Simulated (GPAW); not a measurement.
# The Li K absorption edge of LiAg: what the core hole does

LiAg (space group Pm3̄m, No. 221); a = 3.168 Å. The absorbing Li atom has eight Ag at 2.74 Å and six Li at 3.17 Å as nearest neighbours. GPAW gave the spectrum, with LDA and dipole transitions into the empty bands. Each line is drawn as a Gaussian of 0.9 eV full width that widens to 3.5 eV at 25 eV.

Both curves are for the same site and scaled to the same mean over the first 16 eV, so a change of the whole doesn't show. Each counts energy from its own Fermi level.

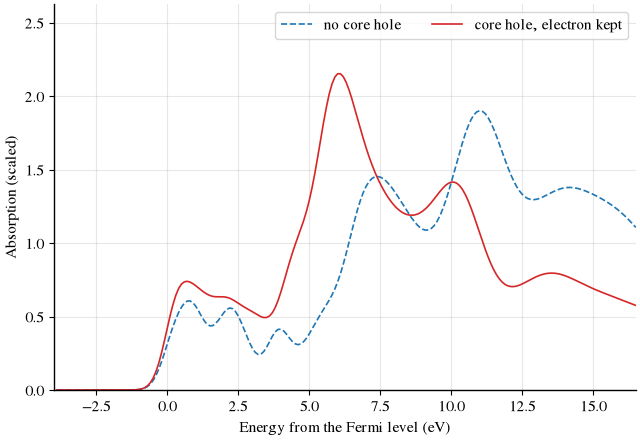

With the hole, the first 6 eV of the scaled curve hold 1.9 times the weight that they hold without it. Point by point the curves differ by up to 67 % of the greatest height. A core hole attracts the excited electron and pulls the empty states of its atom down. With holes 7.1 Å apart the shape may not be converged with the size of the cell.

Unless a measurement is named, the values are calculated.

Run times and hardware (GPAW, LDA, LiAg, cutoff 500 eV), all on 4 MPI ranks of Arm Neoverse V2, shared host:

| run | atoms | k-mesh | spectrum's k-mesh | empty bands | core hole | wall time |
| --- | --- | --- | --- | --- | --- | --- |
| SCF | 2 | 8×8×8 | – | – | – | 3.8 s |
| core-level spectrum | 2 | 11×11×11 | 10×10×10 | 22 | – | 21 s |
| core-level spectrum | 18 | 4×4×4 | 5×5×5 | 173 | XCH | 7.1 min |
